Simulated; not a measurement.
**How the smearing shapes the phonons of TiRh (P4/mmm)**

Does TiRh (P4/mmm) have a Kohn anomaly or a soft branch that a wide smearing hides? The first relaxation steps of the session are not shown, so no cell shown is the starting entry, unless a step says so.

Main program and level: unnamed code; DFT PBEsol, scalar-relativistic, plane waves, PAW; PAW set soft_1.

**1. The cell after earlier relaxation steps**

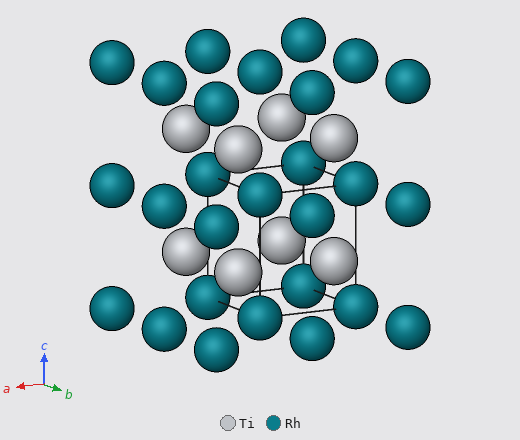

The starting structure, seen from a free direction (titanium light grey, rhodium blue). 2×2×2 cells are drawn. Some periodic images of atoms are drawn too.

**2. Relaxing tightly for phonons**

Residual forces and stress shift phonon frequencies, so the cell is relaxed again, with tight thresholds and the mesh and smearing of this input. Earlier relaxation steps are not shown.

input.yaml reads:

```yaml
crystal:
  lattice:
    - [2.9236333215, 0.0, 0.0]
    - [0.0, 2.9236333215, 0.0]
    - [0.0, 0.0, 3.3761040127]
  atoms:
    - { symbol: Ti, position: [0.5, 0.5, 0.5] }
    - { symbol: Rh, position: [0.0, 0.0, 0.0] }
kpoints:
  mp_grid: { grid: [10, 10, 10] }
hamiltonian:
  xc: pbesol
  pseudopotentials: { kind: paw, paw: { folder: soft_1 }, xc_functional: pbe }
scf:
  occupations: { method: methfessel_paxton, width: 0.2 }
output:
  forces: true
  stress: true
  eigenvalues: true
  write_density: true
  write_potential: true
  elf: true
  volumetric_format: npy
relax:
  adjacent_minimum: "off"
  f_tol: 0.001
  max_steps: 60
  cell: { stress_tol: 0.01 }
```

Started as:

```bash
> dft run input.yaml --threads 4 --pin off --max-ram 12288MiB --backend cpu --events-out ev --progress --plain --runs-dir out
```

Numbers of over 12 decimals in the logs are rounded to 6 here.

The log of the run:

```text
[the first part of the log is left out]
  E_xc         = -317.496510
  E_vxc        = -399.796153  (∫ρ·V_xc dr)
  E_paw        = -4557.557636  (= ΣΔE_a)
  E_vpaw       = -463.751988  (= ΣTr[D̂ρ^β])
  E_aug_tail   = -0.000086  (compensation charges beyond the density's cutoff)
  E_ewald      = -3650.311253
  E_core_change = 0.415585  (= ΣΔE_core)
  E_smearing   = -0.001553  (= −TS)
  E_closure    = -0.000000  (closes the sum)
  Σ components = -8814.188896   (vs F -8814.188896, Δ=0.00e0)
--- Forces (eV/Å), atoms counted from 1 ---
  atom   1  Ti     0.00000000     0.00000000     0.00000000
  atom   2  Rh     0.00000000     0.00000000     0.00000000
  max |Σ_I F_I| component: 0.00e0 eV/Å
--- Stress (GPa, compression-positive) ---
       -0.000041       0.000000       0.000000
        0.000000      -0.000041       0.000000
        0.000000       0.000000       0.000197
  P = ⅓ Tr σ = 0.0000 GPa (0.000 kbar)
--- Band table (eV; the first three rows and the last of 126) ---
  k-point 0: bands = ["-59.8008", "-38.0541", "-27.7065", "-27.6434", "-27.6434", "-14.3675", "-14.2325", "-14.2325", "11.4730", "13.6011", "13.7730", "16.5298", "16.5298", "17.4047", "19.2521", "20.3956", "21.7517", "21.8834", "21.8834"]
  k-point 1: bands = ["-59.8006", "-38.0540", "-27.7084", "-27.6430", "-27.6430", "-14.3786", "-14.2330", "-14.2330", "11.6382", "13.7007", "13.8383", "16.5496", "16.5496", "17.4365", "19.1193", "20.3485", "21.6649", "21.6649", "21.6988"]
  k-point 2: bands = ["-59.8002", "-38.0538", "-27.7132", "-27.6419", "-27.6419", "-14.4074", "-14.2344", "-14.2344", "12.1103", "13.9776", "14.0233", "16.6075", "16.6075", "17.5231", "18.7623", "20.1646", "21.1477", "21.1477", "21.5574"]
  k-point 125: bands = ["-59.7732", "-37.9693", "-27.7922", "-27.7922", "-27.7024", "-14.5503", "-14.5503", "-14.4024", "14.5730", "15.1129", "15.1129", "16.8517", "17.4877", "17.4877", "17.9573", "18.7869", "21.3550", "22.1523", "27.9977"]
--- Relaxed structure (3 steps of the walk, 3 accepted, 1 SCFs on fresh bases) ---
  F+E_penalty+E_count = -8814.18889575 eV   max|allowed force component| = 0.000e0 eV/Å   (the final SCF, on the basis selected at the relaxed cell)
  cell:  # Å, volume = 28.8523 Å³
    - [2.922819, 0, 0.0]
    - [0, 2.922819, 0.0]
    - [0.0, 0.0, 3.377354]
  atoms:
    - { symbol: Ti, position: [0.5, 0.5, 0.5] }
    - { symbol: Rh, position: [0, 0, 0.0] }
```

Wall time 4.4 s (4 threads of Arm Neoverse V1, shared host); peak memory 0.39 GiB; 16 s of CPU time.

Little changed from the start: no atom moved by 0.005 Å and no cell edge by 0.1 %.

This step gave:

- pressure: 3.84e-5 GPa
- volume per atom: 14.43 Å³/atom
- metallic on mesh: yes
- gap on the k-mesh: 0 eV

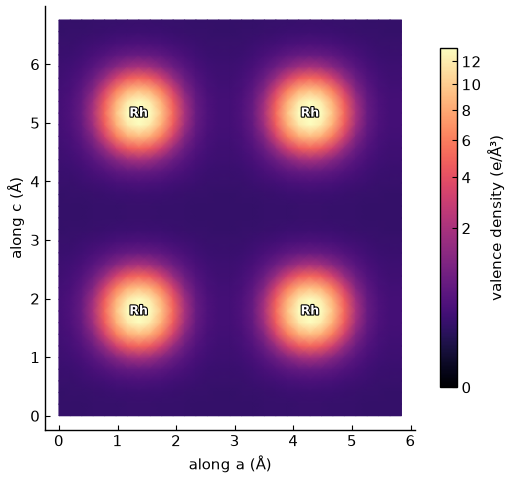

Valence density in the ac plane at fractional y = 0.000, with atoms of Rh within 0.2 Å of it. It is the smooth field of the valence electrons, not physical close to the nuclei. The map starts off the cell's origin, so that atoms lie inside it. The colour scale is stretched toward low values.

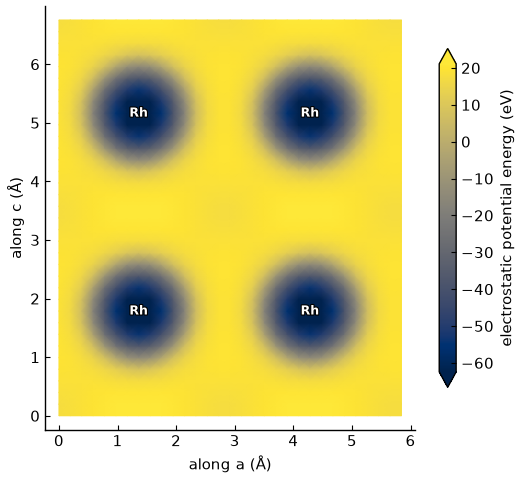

Electrostatic potential energy in the ac plane at fractional y = 0.000, with atoms of Rh within 0.2 Å of it. With pseudopotentials it is smooth inside the atoms' cores, unlike the true potential. The map starts off the cell's origin, so that atoms lie inside it.

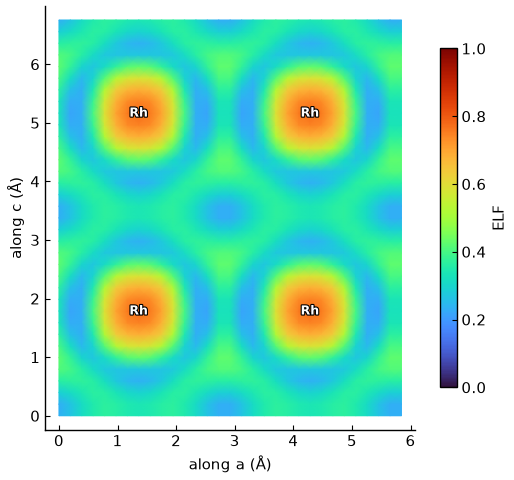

ELF in the ac plane at fractional y = 0.000, with atoms of Rh within 0.2 Å of it. It is the smooth field of the valence electrons, not physical close to the nuclei. The map starts off the cell's origin, so that atoms lie inside it.

The largest force is now zero by symmetry and the largest stress component 2.0e-4 GPa, small enough for phonons.

**3. Wavevectors along a line: Fermi–Dirac smearing of 0.1 eV**

Each wavevector is solved by itself, so no interpolation smooths a dip of the branch.

input.yaml reads:

```yaml
crystal:
  lattice:
    - [2.9228186781, 0.0, 0.0]
    - [0.0, 2.9228186781, 0.0]
    - [0.0, 0.0, 3.377353648]
  atoms:
    - { symbol: Ti, position: [0.5, 0.5, 0.5] }
    - { symbol: Rh, position: [0.0, 0.0, 0.0] }
kpoints:
  mp_grid: { grid: [16, 16, 16] }
hamiltonian:
  xc: pbesol
  pseudopotentials: { kind: paw, paw: { folder: soft_1 }, xc_functional: pbe }
scf:
  occupations: { method: fermi_dirac, width: 0.1 }
output:
  eigenvalues: true
phonons:
  method: dfpt
  qpoints:
    - [0, 0, 0]
    - [0.0, 0.0625, 0.0]
    - [0.0, 0.1875, 0.0]
    - [0.0, 0.3125, 0.0]
    - [0.0, 0.4375, 0.0]
```

The log of the run:

```text
[...]
Crystal: 2 atoms, lattice volume = 28.852 Å³
Basis set: ecut = 420 eV, 575 PW (Γ), exchange–correlation on 40×40×48 points (8 copies of the dense FFT grid, shifted against one another)
Bands: 19, of which v1, the nominal top of the filled ones, is band 15 counted from 1 (14 counted from 0)
Symmetry: 16 space group operations
k-points: 405 of 4096
[...]
SCF iter   1: F=—  HF=-8819.882871 eV  |F-HF|=—  |Δ(HF+E_count)|=         —  Δρ=3.82e-1  dr2=7.03e1  ethr=3.10e-3  ⟨swp⟩=4.7  Hψ=64504  notcnv=0  defer=8
automatic band count: the SCF goes on with 23 bands, as 19 were too few: they end inside the smearing window of the response
[...]
SCF iter   2: F=—  HF=-8817.387172 eV  |F-HF|=—  |Δ(HF+E_count)|=    2.50e0  Δρ=2.96e-1  dr2=4.35e1  ethr=3.10e-3  ⟨swp⟩=2.6  Hψ=19728  notcnv=0  defer=185
[...]
SCF iter  11: F=-8814.225669 eV  HF=-8814.225669 eV  |F-HF|=3.64e-12  |Δ(HF+E_count)|=  3.64e-11  Δρ=7.81e-8  dr2=2.21e-12  ethr=1.00e-12  ⟨swp⟩=6.0  Hψ=38892  notcnv=0
the search or the solves at the SCF's close seem to have found levels that the self-consistency loop had missed (the run counts 3). By its estimate they hold under 1e-12 electrons; where the run keeps them, the occupations were computed again with them
SCF 1 converged in 11 iterations: F = -8814.225669 eV  dr2 = 2.21e-12
[...]
NSCF: frozen V_eff on 405 k-points
WARN: eigensolver did not converge in 7 slots of this pass, the one above among them; of largest residual over every band (k=156): 1 band(s) unlocked (lowest unlocked band 22, counted from 0; max residual 5.44e-6 eV among the unlocked bands, 5.44e-6 eV over every band); of lowest unlocked band (k=4): band 22
[...]
DFPT response loops at q = (0, 0, 0) (fractional): preconditioner auto → Kerker (q_TF=auto, 2.731 Å⁻¹) (partly filled bands, converged f_vac=0.000); β = 1.00, the filter's whole step (`scf.mixing.beta` (0.50) is not read by the response loops under this deck's `scf.mixing.preconditioner`; to damp them name `kerker` or `kerker_dos`, under which they read `scf.mixing.beta`, and type it under 1.00, their step now; both keys bind the ground state too); Broyden in place of MSR1
[...]
SCF converged after 11 iterations
Free energy (F): -8814.225669 eV
[...]
Internal energy: -8814.151025 eV  (E = F + TS)
E sigma→0 (E₀):  -8814.188347 eV
Entropy (-TS):   -0.074643 eV (-37.322 meV/atom)
Fermi energy:    19.010498 eV
[...]
--- Band table (eV; the first three rows and the last of 405) ---
  k-point 0: bands = [... 11 lower, 16.5369, 16.5369, 17.4145, 19.2614, 20.4029, 21.7630, 21.8924, 21.8924, ... 4 higher]
  k-point 1: bands = [... 11 lower, 16.5447, 16.5447, 17.4270, 19.2086, 20.3851, 21.7420, 21.8035, 21.8035, ... 4 higher]
  k-point 2: bands = [... 11 lower, 16.5679, 16.5679, 17.4635, 19.0567, 20.3261, 21.5623, 21.5623, 21.6816, ... 4 higher]
  k-point 404: bands = [... 11 lower, 16.8553, 17.4926, 17.4926, 17.9646, 18.7992, 21.3626, 22.1638, 28.0004, ... 4 higher]
--- Phonons (Γ-DFPT): 4 representative perturbations + reference (Σ response iterations 14) ---
  ASR residual: 1.368e-3 → 0.000e0 eV/Å²; symmetrization residual: 2.763e-6 eV/Å²
  ASR residual per site (eV/Å²): 1.37e-3 7.55e-4
  Γ frequencies (cm⁻¹): 0.00 0.00 0.00 187.10 187.10 199.61
  non-analytic LO–TO correction: not included (Born effective charges unavailable; polar crystals: no LO–TO splitting at Γ)
--- Phonons (arbitrary-q DFPT): 5 explicit q-points ---
  q = [0, 0, 0] (of the zone-centre solve; hermiticity 1.15e-6, symmetrization 1.46e-12): -0.00 -0.00 0.00 187.10 187.10 199.61
  q = [0, 0.0625, 0] (6 solved perturbations on 1296 of 4096 k-point pairs; hermiticity 9.75e-7, symmetrization 2.05e-11): 17.22 18.80 41.49 186.79 189.43 199.84
[...]
sum rule: each row above includes the acoustic sum rule's correction from the zone centre's row sums; it moved no ω² by more than (2.79 cm⁻¹)²
```

The job ended after 6.8 min (4 threads; peak memory 2.2 GiB).

Each wavevector solved by linear response. Table of frequency by |q| along the line:

| \|q\| along the line (Å⁻¹) | mode 1 (cm⁻¹) | mode 2 (cm⁻¹) | mode 3 (cm⁻¹) | mode 4 (cm⁻¹) | mode 5 (cm⁻¹) | mode 6 (cm⁻¹) |
| --- | --- | --- | --- | --- | --- | --- |
| 0.000 | 0 | 0 | 0 | 187 | 187 | 200 |
| 0.134 | 17.2 | 18.8 | 41.5 | 187 | 189 | 200 |
| 0.403 | 50.8 | 55.9 | 115 | 183 | 201 | 211 |
| 0.672 | 84.5 | 89.1 | 162 | 169 | 194 | 262 |
| 0.941 | 108 | 113 | 144 | 181 | 184 | 316 |

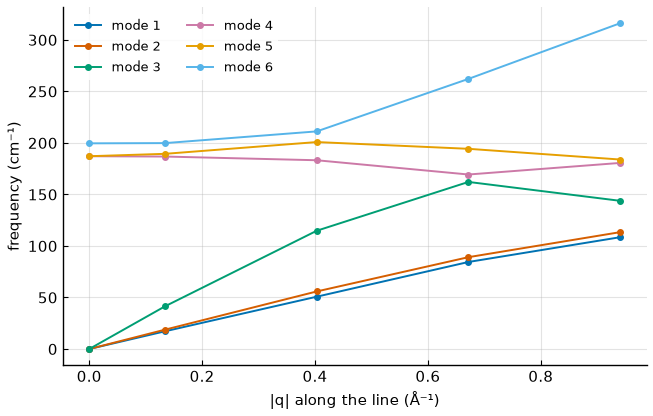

Frequency against |q| along the line.

**4. Wavevectors along a line: Fermi–Dirac smearing of 0.25 eV**

The smearing blurs the Fermi surface that screens the phonons; a Fermi–Dirac width is an electronic temperature.

Edit input.yaml of step 3 so:

```diff
@@ -14,3 +14,3 @@
 scf:
-  occupations: { method: fermi_dirac, width: 0.1 }
+  occupations: { method: fermi_dirac, width: 0.25 }
 output:
```

Wider smearing eases the sum over k-points of a metal but moves the result away from its zero-temperature value.

The log of the run:

```text
band count auto-derived: 21 (N_el = 29.0; filled up to band 15; 19 by the electrons, moments and atoms)
[...]
Crystal: 2 atoms, lattice volume = 28.852 Å³
Basis set: ecut = 420 eV, 575 PW (Γ), exchange–correlation on 40×40×48 points (8 copies of the dense FFT grid, shifted against one another)
Bands: 21, of which v1, the nominal top of the filled ones, is band 15 counted from 1 (14 counted from 0)
Symmetry: 16 space group operations
k-points: 405 of 4096
[...]
SCF iter   1: F=—  HF=-8820.120158 eV  |F-HF|=—  |Δ(HF+E_count)|=         —  Δρ=3.81e-1  dr2=7.04e1  ethr=3.10e-3  ⟨swp⟩=4.7  Hψ=31087  notcnv=0
[...]
SCF iter  11: F=-8814.405130 eV  HF=-8814.405130 eV  |F-HF|=1.82e-12  |Δ(HF+E_count)|=  3.64e-12  Δρ=7.96e-8  dr2=1.49e-12  ethr=1.00e-12  ⟨swp⟩=5.1  Hψ=33524  notcnv=0
SCF 1 converged in 11 iterations: F = -8814.405130 eV  dr2 = 1.49e-12
[...]
SCF converged after 11 iterations
Free energy (F): -8814.405130 eV
[...]
Internal energy: -8813.997495 eV  (E = F + TS)
E sigma→0 (E₀):  -8814.201313 eV
Entropy (-TS):   -0.407635 eV (-203.818 meV/atom)
Fermi energy:    18.948749 eV
[...]
--- Band table (eV; the first three rows and the last of 405) ---
  k-point 0: bands = [... 11 lower, 16.5463, 16.5463, 17.4316, 19.2960, 20.4301, 21.8086, 21.9324, 21.9324, ... 2 higher]
  k-point 1: bands = [... 11 lower, 16.5539, 16.5539, 17.4442, 19.2430, 20.4121, 21.7876, 21.8431, 21.8431, ... 2 higher]
  k-point 2: bands = [... 11 lower, 16.5767, 16.5767, 17.4805, 19.0906, 20.3519, 21.6011, 21.6011, 21.7273, ... 2 higher]
  k-point 404: bands = [... 11 lower, 16.8712, 17.5174, 17.5174, 17.9612, 18.8178, 21.4064, 22.2153, 27.9997, ... 2 higher]
[...]
ASR residual: 4.114e-3 → 0.000e0 eV/Å²; symmetrization residual: 3.014e-6 eV/Å²
  ASR residual per site (eV/Å²): 4.11e-3 1.47e-3
  Γ frequencies (cm⁻¹): 0.00 0.00 0.00 184.19 184.19 202.57
[...]
--- Phonons (arbitrary-q DFPT): 5 explicit q-points ---
[...]
```

Run time: 7.4 min. Hardware: 4 threads; peak memory 2.2 GiB.

Each wavevector solved by linear response. The frequency by |q| along the line:

| \|q\| along the line (Å⁻¹) | mode 1 (cm⁻¹) | mode 2 (cm⁻¹) | mode 3 (cm⁻¹) | mode 4 (cm⁻¹) | mode 5 (cm⁻¹) | mode 6 (cm⁻¹) |
| --- | --- | --- | --- | --- | --- | --- |
| 0.000 | 0 | 0 | 0 | 184 | 184 | 203 |
| 0.134 | 17.5 | 20.2 | 41.4 | 184 | 187 | 202 |
| 0.403 | 51.7 | 59.4 | 114 | 180 | 201 | 213 |
| 0.672 | 85.3 | 94.6 | 162 | 167 | 194 | 266 |
| 0.941 | 116 | 118 | 145 | 182 | 184 | 313 |

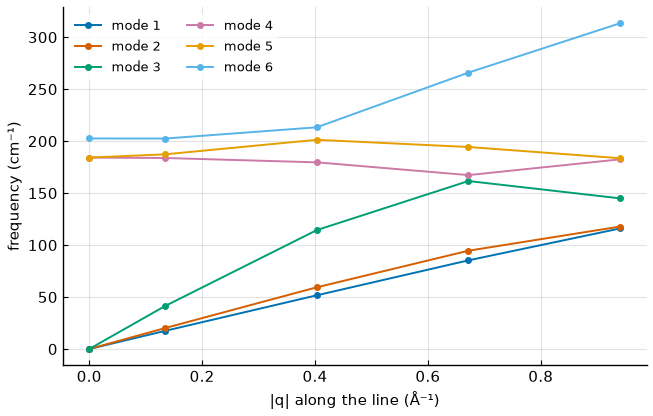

Frequency, plotted against |q| along the line.

Against step 3 (now smearing width 0.25 eV), the free energy moves by -89.7 meV an atom.

**5. Phonons along a line: Fermi–Dirac smearing of 0.04 eV**

Each wavevector is solved by itself, so no interpolation smooths a dip of the branch.

Edit input.yaml of step 4 so:

```diff
@@ -14,3 +14,3 @@
 scf:
-  occupations: { method: fermi_dirac, width: 0.25 }
+  occupations: { method: fermi_dirac, width: 0.04 }
 output:
```

Narrower smearing comes nearer the zero-temperature value but asks more of the mesh.

The log of the run:

```text
[...]
Crystal: 2 atoms, lattice volume = 28.852 Å³
Basis set: ecut = 420 eV, 575 PW (Γ), exchange–correlation on 40×40×48 points (8 copies of the dense FFT grid, shifted against one another)
Bands: 19, of which v1, the nominal top of the filled ones, is band 15 counted from 1 (14 counted from 0)
Symmetry: 16 space group operations
k-points: 405 of 4096
[...]
SCF iter   1: F=—  HF=-8819.837957 eV  |F-HF|=—  |Δ(HF+E_count)|=         —  Δρ=3.82e-1  dr2=7.03e1  ethr=3.10e-3  ⟨swp⟩=4.1  Hψ=30038  notcnv=0
[...]
SCF iter  11: F=-8814.193137 eV  HF=-8814.193137 eV  |F-HF|=1.82e-12  |Δ(HF+E_count)|=  1.86e-10  Δρ=9.99e-8  dr2=1.63e-12  ethr=1.00e-12  ⟨swp⟩=4.1  Hψ=33020  notcnv=0
[...]
SCF 1 converged in 11 iterations: F = -8814.193137 eV  dr2 = 1.63e-12
[...]
SCF converged after 11 iterations
Free energy (F): -8814.193137 eV
[...]
Internal energy: -8814.180119 eV  (E = F + TS)
E sigma→0 (E₀):  -8814.186628 eV
Entropy (-TS):   -0.013019 eV (-6.509 meV/atom)
Fermi energy:    19.027539 eV
[...]
--- Band table (eV; the first three rows and the last of 405) ---
  k-point 0: bands = [... 11 lower, 16.5342, 16.5342, 17.4091, 19.2519, 20.3978, 21.7511, 21.8842, 21.8842]
  k-point 1: bands = [... 11 lower, 16.5420, 16.5420, 17.4217, 19.1991, 20.3801, 21.7301, 21.7953, 21.7953]
  k-point 2: bands = [... 11 lower, 16.5652, 16.5652, 17.4581, 19.0474, 20.3213, 21.5544, 21.5544, 21.6697]
  k-point 404: bands = [... 11 lower, 16.8512, 17.4875, 17.4875, 17.9645, 18.7926, 21.3548, 22.1505, 28.0000]
[...]
ASR residual: 5.926e-4 → 0.000e0 eV/Å²; symmetrization residual: 4.518e-6 eV/Å²
  ASR residual per site (eV/Å²): 5.93e-4 4.80e-4
  Γ frequencies (cm⁻¹): 0.00 0.00 0.00 188.83 188.83 197.55
[...]
--- Phonons (arbitrary-q DFPT): 5 explicit q-points ---
[...]
```

It took 6.5 min on 4 threads; peak memory 2.1 GiB; 25 min of CPU time.

Each wavevector solved by linear response. The frequency by |q| along the line:

| \|q\| along the line (Å⁻¹) | mode 1 (cm⁻¹) | mode 2 (cm⁻¹) | mode 3 (cm⁻¹) | mode 4 (cm⁻¹) | mode 5 (cm⁻¹) | mode 6 (cm⁻¹) |
| --- | --- | --- | --- | --- | --- | --- |
| 0.000 | 0 | 0 | 0 | 189 | 189 | 198 |
| 0.134 | 17.1 | 18.4 | 41.4 | 188 | 191 | 199 |
| 0.403 | 50.7 | 53.7 | 114 | 186 | 200 | 214 |
| 0.672 | 84.5 | 84.6 | 161 | 170 | 191 | 265 |
| 0.941 | 101 | 112 | 144 | 179 | 183 | 319 |

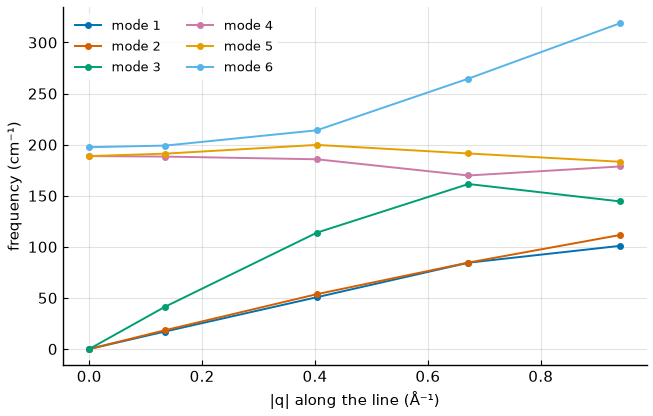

Frequency against |q| along the line.

Against step 3 (now smearing width 0.04 eV), the free energy moves by +16.3 meV an atom.

(Continued in part 2 of 2.)

[Logs are printed without paths, hosts, clocks, repeated set-up lines and the standing remarks that a program may print on its own settings, such as how far it seeks lower states.]

[Hosts, paths, dates, database ids (printed as entryN), source tags and the programs' standing remarks are cut or masked in the printed files.]
